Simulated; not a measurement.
**Field-gradient calculation, with input and output: MgS**

The run: field-gradient calculation of MgS (I4/mmm, 2 atoms in the cell). Method and program: DFT, PBEsol, PAW with the program's default frozen-core files, scalar-relativistic, no spin polarisation.

The structure derives from an entry of the Crystallography Open Database. It belongs to a series of runs on one base structure; here: zz strain of -2 %, PAW files.

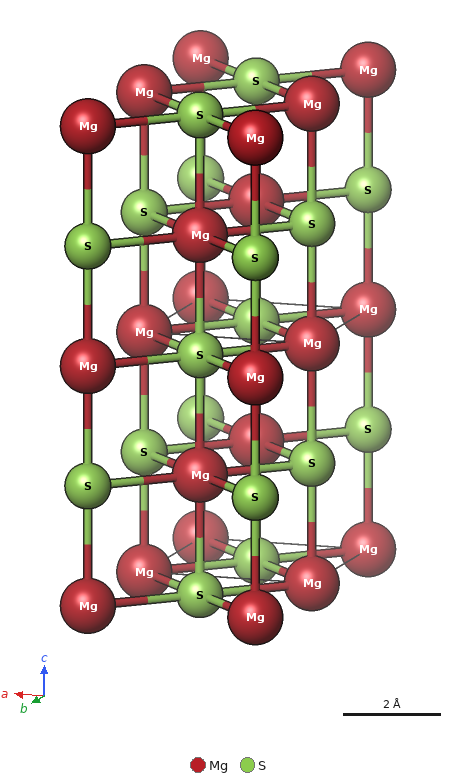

The input geometry (ball-and-stick view of the cell 2 times as large as that of the calculation, set on its symmetry axes, repeated 1 × 2 × 2, seen at an oblique angle). Near neighbours in the crystal (not all of them lie inside the picture): Mg has 6 S at 2.55 to 2.60 Å; S has 6 Mg at 2.55 to 2.60 Å.

### Input file
```yaml
crystal:
  lattice:
    - [0.0, 2.60165, 2.549617]
    - [2.60165, 0.0, 2.549617]
    - [2.60165, 2.60165, 0.0]
  atoms:
    - { symbol: Mg, position: [0.0, 0.0, 0.0] }
    - { symbol: S, position: [0.5, 0.5, 0.5] }
kpoints:
  mp_grid: { grid: [10, 10, 10] }
scf:
  occupations: { method: fermi_dirac, width: 0.03 }
hamiltonian:
  xc: pbesol
  pseudopotentials: { kind: paw }
output:
  forces: true
  stress: true
  eigenvalues: true
  efg: { contact_densities: true }
  write_density: true
  write_potential: true
  elf: true
  volumetric_format: npy
```

Run on 1 thread of Intel Xeon (Granite Rapids), 192 GiB of memory available, shared host.

Run as:
```bash
dft run input.yaml --threads 1 --pin off --max-ram 3072MiB --backend cpu --events-out ev --progress --plain --runs-dir out
```

### What the program printed
```
Engine: dft, x86_64-unknown-linux-gnu
Pseudopotentials: kind: paw
Pseudopotential: Mg, paw, valence charge 10, recommended cutoff 420 eV (normal), Mg.paw
Pseudopotential: S, paw, valence charge 6, recommended cutoff 420 eV (normal), S.paw
Functional definition: PBEsol
  exchange = pbesol_x
  correlation = pbesol_c
Crystal: 2 atoms, lattice volume = 34.515 Å³
Basis set: ecut = 420 eV, 661 PW (Γ), exchange–correlation on 50×50×50 points (8 copies of the dense FFT grid, shifted against one another)
Bands: 12, of which v1, the nominal top of the filled ones, is band 8 counted from 1 (7 counted from 0)
Symmetry: 16 space group operations
Space group: I4/mmm (ITA 139), of the structure as read, at distance tolerance 3.3e-5 Å
k-points: 102 of 1000
Non-local potential: Mg, projectors of the file, l = 0: 3, l = 1: 2, l = 2: 1
Non-local potential: S, projectors of the file, l = 0: 2, l = 1: 2, l = 2: 2
PAW form: soft (Blöchl's): semilocal exchange-correlation on the pseudo side does not see the compensation charge
PAW frozen core: Mg, regenerated for the run's functional, and the local potential with it (the file was generated under x = pbe(κ = 0.804, μ = 0.2195149727645171), c = pbe(β = 0.06672455060314922))
PAW frozen core: S, regenerated for the run's functional, and the local potential with it (the file was generated under x = pbe(κ = 0.804, μ = 0.2195149727645171), c = pbe(β = 0.06672455060314922))
PAW one-centre angular grid: Mg, 110 points (default); XC on 64 Gauss nodes
PAW one-centre angular grid: S, 110 points (default); XC on 64 Gauss nodes
Initial density: superposition of atomic densities (neutral atoms: chi_scale 0, normalization atom), corrected by the library's trained network
Initial wavefunctions: pseudopotential atomic-orbital guess
Functional: x = pbesol(κ = 0.804, μ = 0.12345679012345678), c = pbesol(β = 0.046)
SCF iter   1: F=—  HF=-2799.916792 eV  |F-HF|=—  |Δ(HF+E_count)|=         —  Δρ=3.93e-3  dr2=7.33e-3  ethr=1.77e-3  ⟨swp⟩=6.5  Hψ=7356  notcnv=0
preconditioner: auto → none  [insulator: Δε(μ)=2.581 eV  Ē_g=11.760 eV  σ=0.030 eV  W_gap=1.00  n_scr=8 (ndim 8)  ℏωp=17.9 eV  f_vac=0.000  D(μ)=0.00/eV (n_scr^D=0)  ε∞_Penn≈3.3]
SCF iter   2: F=—  HF=-2799.913847 eV  |F-HF|=—  |Δ(HF+E_count)|=   2.94e-3  Δρ=1.17e-3  dr2=3.20e-4  ethr=4.58e-5  ⟨swp⟩=2.1  Hψ=2810  notcnv=0
SCF iter   3: F=—  HF=-2799.913854 eV  |F-HF|=—  |Δ(HF+E_count)|=   7.06e-6  Δρ=3.85e-4  dr2=2.84e-5  ethr=2.00e-6  ⟨swp⟩=2.2  Hψ=2039  notcnv=0
SCF iter   4: F=—  HF=-2799.913875 eV  |F-HF|=—  |Δ(HF+E_count)|=   2.02e-5  Δρ=4.56e-5  dr2=4.33e-7  ethr=1.78e-7  ⟨swp⟩=1.0  Hψ=1224  notcnv=0
iter 5 did not close the SCF: its close was put off for the readings that it lacked (scf_convergence_deferred on its scf_iter line)
SCF iter   5: F=-2799.913875 eV  HF=-2799.913875 eV  |F-HF|=1.57e-9  |Δ(HF+E_count)|=   2.62e-7  Δρ=4.09e-6  dr2=1.70e-9  ethr=2.71e-9  ⟨swp⟩=2.1  Hψ=1866  notcnv=0
SCF iter   6: F=-2799.913875 eV  HF=-2799.913875 eV  |F-HF|=3.50e-11  |Δ(HF+E_count)|=   1.73e-9  Δρ=3.71e-7  dr2=5.24e-11  ethr=1.06e-11  ⟨swp⟩=4.7  Hψ=5852  notcnv=0
SCF 1 converged in 6 iterations: F = -2799.913875 eV  dr2 = 5.24e-11
  greatest PAW one-centre occupation: 1.000 electrons in one spin orbital (limit 2), on the Mg atom at site 0 (counted from 0), in its partial waves of l = 0
```

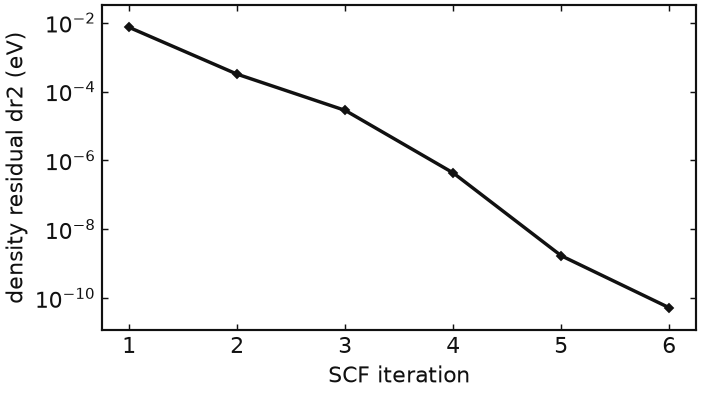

Convergence of the self-consistent field: density residual dr2 against the SCF iteration. The residual falls at every step.

```
SCF converged after 6 iterations
Free energy (F): -2799.913875 eV
Harris-Foulkes:  -2799.913875 eV  (|F-HF|=3.50e-11)
Internal energy: -2799.913875 eV  (E = F + TS)
E sigma→0 (E₀):  -2799.913875 eV
Fermi energy:    7.939539 eV
--- Per-component energies (eV) ---
  E_band       = -327.199512
  E_kinetic    = 185.382075
  E_local      = -1655.863242  (includes V_loc(G=0)·N_el)
  E_nonlocal   = 124.278056
  E_hartree    = 589.020342
  E_xc         = -126.545308
  E_vxc        = -126.883723  (∫ρ·V_xc dr)
  E_paw        = -865.645512  (= ΣΔE_a)
  E_vpaw       = -32.153433  (= ΣTr[D̂ρ^β])
  E_aug_tail   = -0.000001  (compensation charges beyond the density's cutoff)
  E_ewald      = -1050.661097
  E_core_change = 0.120812  (= ΣΔE_core)
  E_smearing   = -0.000000  (= −TS)
  E_closure    = 0.000000  (closes the sum)
  Σ components = -2799.913875   (vs F -2799.913875, Δ=0.00e0)
--- Forces (eV/Å), atoms counted from 1 ---
  atom   1  Mg     0.00000000     0.00000000     0.00000000
  atom   2  S     -0.00000000    -0.00000000    -0.00000000
  max |Σ_I F_I| component: 9.32e-30 eV/Å
--- Stress (GPa, compression-positive) ---
       -0.112240       0.000000      -0.000000
        0.000000      -0.112240      -0.000000
       -0.000000      -0.000000       2.312053
  P = ⅓ Tr σ = 0.6959 GPa (6.959 kbar)
--- PAW observables at the nuclei: V_zz in 10²¹ V/m², potentials from the cell's mean, atoms counted from 1 ---
  atom   1  Mg V_zz =    -0.325131   η = 0.0000   by run symmetry: allowed
            electrostatic potential = -1101.028677 V   contact ρ = 7762.176949 e/Å³
  atom   2  S  V_zz =    -0.164311   η = 0.0000   by run symmetry: allowed
            electrostatic potential = -1633.520854 V   contact ρ = 19696.845405 e/Å³
--- Band table (eV; the first three rows and the last of 102) ---
  k-point 0: bands = ["-67.7077", "-34.6500", "-34.6500", "-34.6451", "-6.2288", "6.5081", "6.5997", "6.5997", "10.3220", "14.3021", "14.3021", "14.5122"]
  k-point 1: bands = ["-67.7077", "-34.6505", "-34.6501", "-34.6454", "-6.1265", "5.8176", "6.4784", "6.5216", "10.9086", "14.1105", "14.4881", "14.6429"]
  k-point 2: bands = ["-67.7076", "-34.6520", "-34.6504", "-34.6461", "-5.8372", "4.3958", "6.3220", "6.3330", "11.4910", "14.3279", "14.4476", "14.6780"]
  k-point 101: bands = ["-67.7072", "-34.6530", "-34.6530", "-34.6520", "-4.4068", "2.2330", "4.7588", "4.7588", "9.2451", "10.6929", "18.7713", "19.3058"]
```

### File rho_z.tsv
```
# z_ang	rho[e/angstrom^3]
# format = dft-planar-average/11
# lattice	0.000000000	2.601650000	2.549617000
# lattice	2.601650000	0.000000000	2.549617000
# lattice	2.601650000	2.601650000	0.000000000
# sites	2
# site	12	0.000000000	0.000000000	0.000000000
# site	16	2.601650000	2.601650000	2.549617000
0.000000	1.186076e0
0.147172	1.074321e0
0.294343	8.029275e-1
0.441515	5.125622e-1
0.588686	3.168996e-1
0.735858	2.410190e-1
0.883029	2.437964e-1
1.030201	2.768243e-1
1.177372	3.133169e-1
1.324544	3.416389e-1
1.471715	3.569487e-1
1.618887	3.610282e-1
1.766059	3.603303e-1
1.913230	3.603303e-1
2.060402	3.610282e-1
2.207573	3.569487e-1
2.354745	3.416389e-1
2.501916	3.133169e-1
2.649088	2.768243e-1
2.796259	2.437964e-1
2.943431	2.410190e-1
3.090603	3.168996e-1
3.237774	5.125622e-1
3.384946	8.029275e-1
3.532117	1.074321e0
```

### File v_z.tsv
```
# z_ang	v_es[eV]	v_tot[eV]
# format = dft-planar-average/11
# xc	pbesol
# density_cutoff_ev	1680
# datasets	Mg=:simpson_from_first_knot:soft:shift=-930636	S=:simpson_from_first_knot:soft:shift=-322627
# lattice	0.000000000	2.601650000	2.549617000
# lattice	2.601650000	0.000000000	2.549617000
# lattice	2.601650000	2.601650000	0.000000000
# sites	2
# site	12	0.000000000	0.000000000	0.000000000
# site	16	2.601650000	2.601650000	2.549617000
0.000000	-3.678136e-1	-9.292031e0
0.147172	2.287099e-3	-8.939062e0
0.294343	1.021427e0	-7.970887e0
0.441515	2.427784e0	-6.642643e0
0.588686	3.843520e0	-5.325194e0
0.735858	4.861947e0	-4.437508e0
0.883029	5.146509e0	-4.346366e0
1.030201	4.685017e0	-5.086236e0
1.177372	3.836649e0	-6.286461e0
1.324544	3.042985e0	-7.463187e0
1.471715	2.523256e0	-8.348671e0
1.618887	2.261101e0	-8.908708e0
1.766059	2.160792e0	-9.180345e0
1.913230	2.160792e0	-9.180345e0
2.060402	2.261101e0	-8.908708e0
2.207573	2.523256e0	-8.348671e0
2.354745	3.042985e0	-7.463187e0
2.501916	3.836649e0	-6.286461e0
2.649088	4.685017e0	-5.086236e0
2.796259	5.146509e0	-4.346366e0
2.943431	4.861947e0	-4.437508e0
3.090603	3.843520e0	-5.325194e0
3.237774	2.427784e0	-6.642643e0
3.384946	1.021427e0	-7.970887e0
3.532117	2.287099e-3	-8.939062e0
```

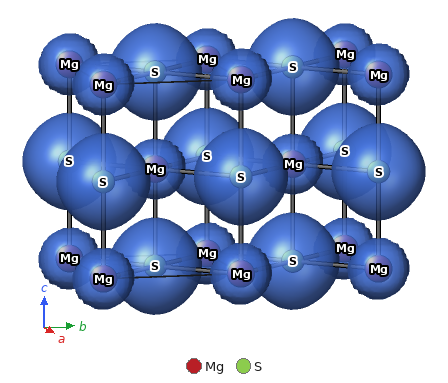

Isosurface of the valence pseudo-density at 0.3 e/Å³ (blue), seen slightly off an axis. Sticks mark near contacts. The outline is the cell set on symmetry axes. At this value the density breaks into separate islands; it holds about 80 % of the electrons treated as valence (semicore included). It is pinched off along the Mg–S (2.55 Å) and Mg–S (2.60 Å) contacts. On the grid the lowest density along these lines, outside the cores, is 0.19 e/Å³ (Mg–S, 2.55 Å) and 0.17 e/Å³ (Mg–S, 2.60 Å). The fields are those of the smooth PAW valence density.

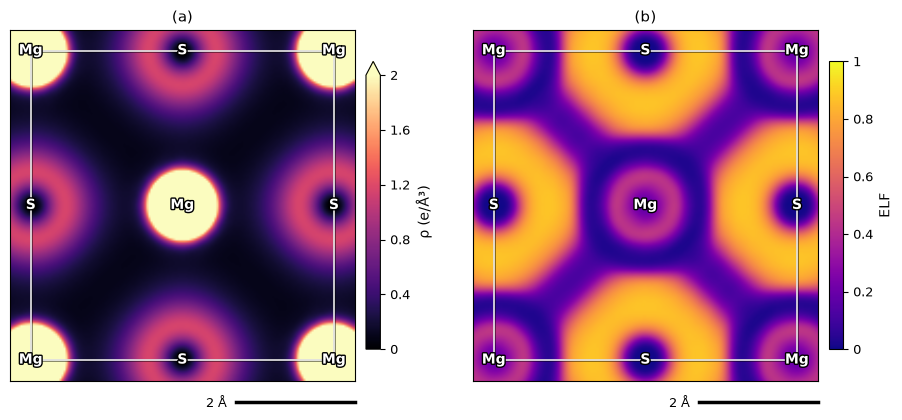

(a) valence electron density; (b) electron localisation function on the (110) plane of the conventional cell. Mg–S (2.55 Å): ρ at the midpoint is about 0.3 e/Å³; the ELF is about 0.75 at the midpoint, which marks a largely ionic contact. Away from the nuclei the density in this plane falls to 0.09 e/Å³ at its lowest.

### Key numbers

| quantity | value |
| --- | --- |
| outcome | converged |
| space group (tolerance 0.01 Å) | I4/mmm (139) |
| electrons treated | 16 |
| free energy | −2799.9139 eV |
| Fermi energy | 7.940 eV |
| gap on the k-point mesh | 2.65 eV |
| pressure | 0.70 GPa |
| field gradient V_zz (10²¹ V/m²) | Mg −0.33, S −0.16 |
| largest force (length of the vector) | under 0.001 eV/Å |
| wall time | 2 s |
| peak memory | 0.39 GiB |
